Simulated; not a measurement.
## Electronic structure of EuZnPd (amorphous cell) in real space

The calculation's input:

```
crystal:
  lattice:
    - [7.5244186307, 0.0, 0.0]
    - [0.0, 7.5244186307, 0.0]
    - [0.0, 0.0, 7.5244186307]
  atoms:
    - { symbol: Eu, position: [0.9038701782, 0.6823955344, 0.0540516327], spin: 7.32 }
    - { symbol: Eu, position: [0.851424233, 0.1274341242, 0.1502463769], spin: 7.26 }
    - { symbol: Eu, position: [0.5718296378, 0.6651887962, 0.6961034335], spin: 7.36 }
    - { symbol: Eu, position: [0.0337288795, 0.6776729552, 0.5567473083], spin: 7.45 }
    - { symbol: Eu, position: [0.3778997619, 0.1697057112, 0.2289160616], spin: 7.41 }
    - { symbol: Eu, position: [0.6381361673, 0.1756938264, 0.6347731043], spin: 7.33 }
    - { symbol: Pd, position: [0.684794548, 0.8359486419, 0.3672096345] }
    - { symbol: Pd, position: [0.9384994702, 0.9799760955, 0.791106069] }
    - { symbol: Pd, position: [0.2487865432, 0.507964008, 0.9463503549] }
    - { symbol: Pd, position: [0.0716946647, 0.401294587, 0.2712811549] }
    - { symbol: Pd, position: [0.6041654769, 0.3851422792, -0.013662191] }
    - { symbol: Pd, position: [0.5565597792, -0.027779811, 0.9389444853] }
    - { symbol: Zn, position: [0.2459377145, 0.1800939364, 0.8547847191] }
    - { symbol: Zn, position: [0.059676682, 0.1943463084, 0.5436071505] }
    - { symbol: Zn, position: [0.2457549482, 0.8521768851, 0.9113609423] }
    - { symbol: Zn, position: [0.6976583693, 0.4825579508, 0.329146514] }
    - { symbol: Zn, position: [0.4921975236, 0.6853707969, 0.1235477198] }
    - { symbol: Zn, position: [0.9467820993, 0.3575554214, 0.8291690471] }
basis:
  ecutwfc: 420
kpoints:
  mp_grid: { grid: [2, 2, 2] }
hamiltonian:
  xc: pbe
scf:
  occupations: { method: gaussian, width: 0.05 }
  lower_state_search: "off"
  n_extra_bands: 126
output:
  forces: true
  stress: true
  eigenvalues: true
  populations: true
  dos: { projected: true, de: 0.05 }
  bader: true
  write_density: true
  write_potential: true
  elf: true
  volumetric_format: npy
magnetization:
  spin_polarized: true
checkpoint:
  read: start.run
  write: ck
  compress: false
  write_wavefunctions: false
  write_every: 100000
```

Launched as:

```sh
dft run input.yaml --threads 8 --pin off --max-ram 14336MiB --backend cpu --events-out ev --progress --plain --runs-dir out
```

Not relaxed (largest force 0.6 eV/Å); no Hubbard U on the f states and no spin–orbit coupling; spin-polarised.

The calculation used an electronic-structure code, DFT PBE, scalar-relativistic, plane waves, PAW.

In a PAW calculation such maps are meaningful between the atoms, not at the nuclei.

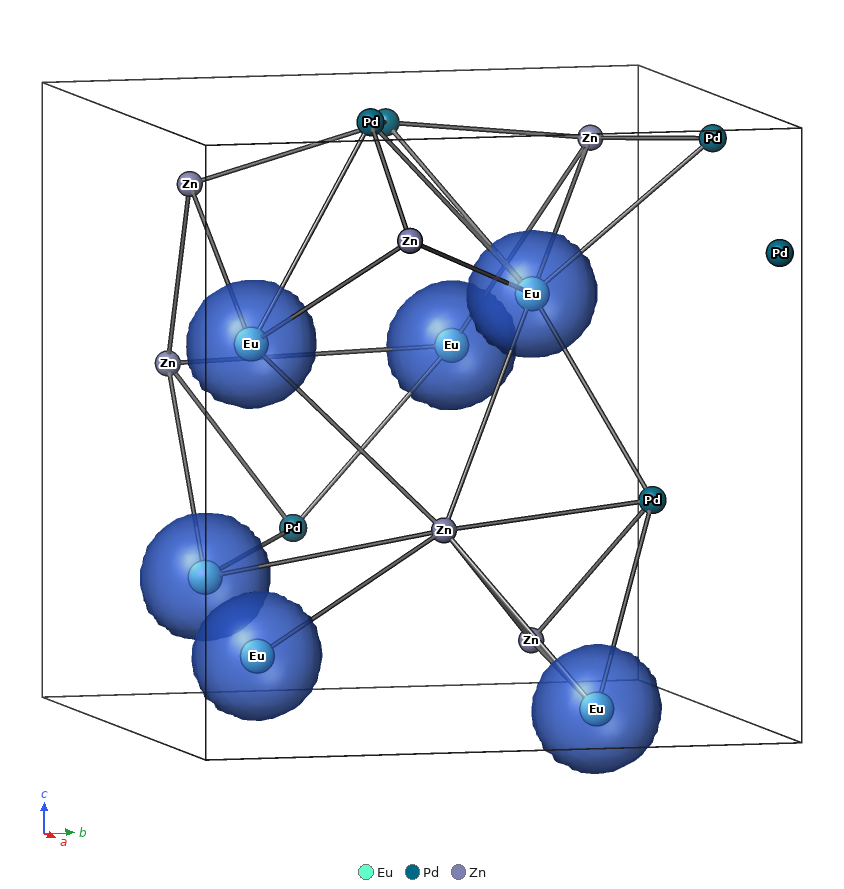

Figure 1. Isosurfaces of the magnetisation density (up minus down) at +0.5 (blue) and −0.5 e/Å³ (red), seen slightly off an axis. Sticks mark near contacts.

Q: Where is the spin, and how is it ordered?

A: The spin density sits on Eu: +6.7 μB (×6) in one cell of 18 atoms, with smaller moments on other sites: Pd (up to −0.05 μB): parallel moments (a ferromagnetic arrangement) in this solution. The cell of the calculation (18 atoms) carries 42.5 μB of net spin moment. Only one sign reaches the isovalue.

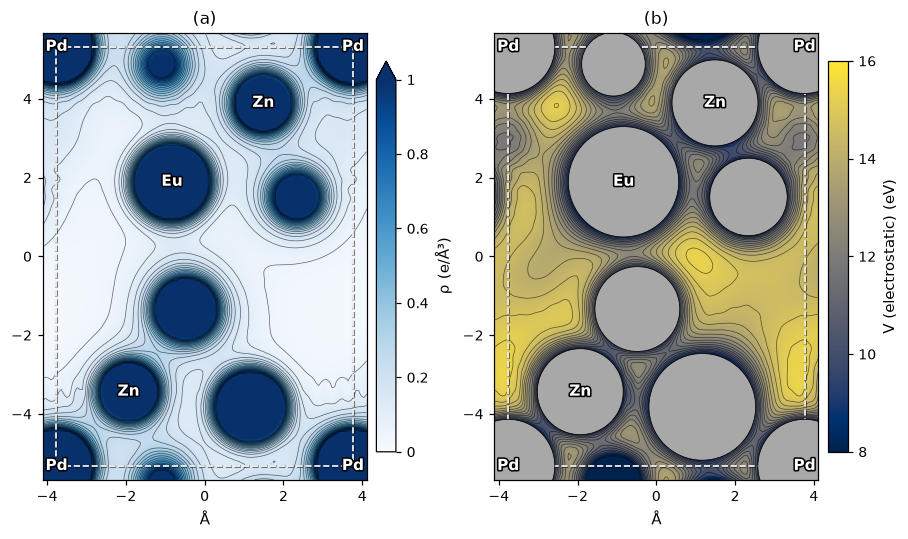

Figure 2. (a) valence pseudo-density; (b) electrostatic potential (local pseudopotential plus Hartree) felt by an electron on the (011̄) plane of the calculation cell. Grey discs cover the atomic cores in the potential map.

Q: What does the map show?

A: Atoms in the plane: Eu, Pd and Zn. Atoms just off the plane (Eu, 0.4 Å away, Pd, 0.5 Å away and Zn, 0.5 Å away) can leave unmarked features too. Zn–Pd (2.63 Å): the density is about 0.31 e/Å³ at the midpoint. Between the atoms the lowest density in this plane is 0.02 e/Å³. Outside the cores the potential energy rises away from the atoms and is highest about 2.0 Å from the nearest atoms; its zero is arbitrary.

Q: How much charge does the calculation move between the atoms?

A: Electrons move from Eu towards Pd. Bader charges: Eu +1.08 to +1.17, Pd −1.28 to −0.80 and Zn −0.37 to +0.15 e.

Q: Metal or insulator at this level of theory?

A: It is gapless in this calculation (a metal or semimetal).

Cost: the PBE single point behind this (18 atoms in its input) took 38 s (wall time) on 8 threads of Intel Xeon 6975P-C (Granite Rapids), with a peak memory of 4 GiB. The host was shared, so the time is rough. The program was a development build.
